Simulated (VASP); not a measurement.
# GaN: electron bands

GaN (space group P6₃mc, No. 186), with a = 3.197 Å and c = 5.207 Å. The plot shows bands calculated in VASP with the r²SCAN functional and spin–orbit coupling (a plane-wave cutoff of 460 eV and 8 × 8 × 4 k-points). Dots are the computed points. Zero is the top of the valence band.

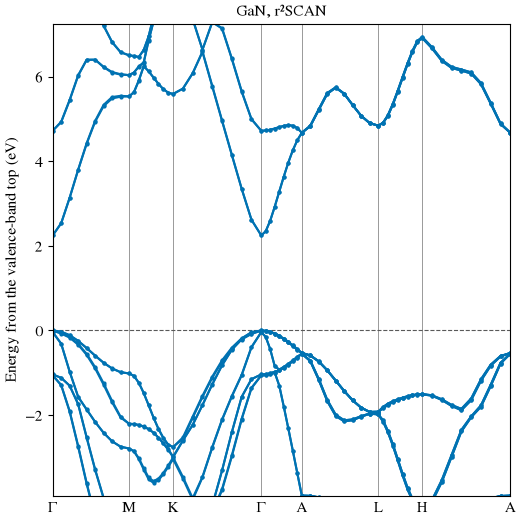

Both band edges lie at Γ on this path. The gap is 2.25 eV and direct on this path, to within 0.01 eV.

| point | highest filled (eV) | lowest empty (eV) | difference (eV) |
| --- | --- | --- | --- |
| Γ | 0.00 | 2.25 | 2.25 |
| M | −1.02 | 5.54 | 6.55 |
| K | −2.76 | 5.59 | 8.35 |
| A | −0.53 | 4.67 | 5.21 |
| L | −1.92 | 4.84 | 6.77 |
| H | −1.50 | 6.92 | 8.42 |

The run (VASP, SCF and bands, r2SCAN, spin-orbit, GaN, 4 atoms, k-mesh 8×8×4, cutoff 460 eV) took 2 min on 8 MPI ranks of Intel Xeon Platinum 8488C (Sapphire Rapids), shared host.
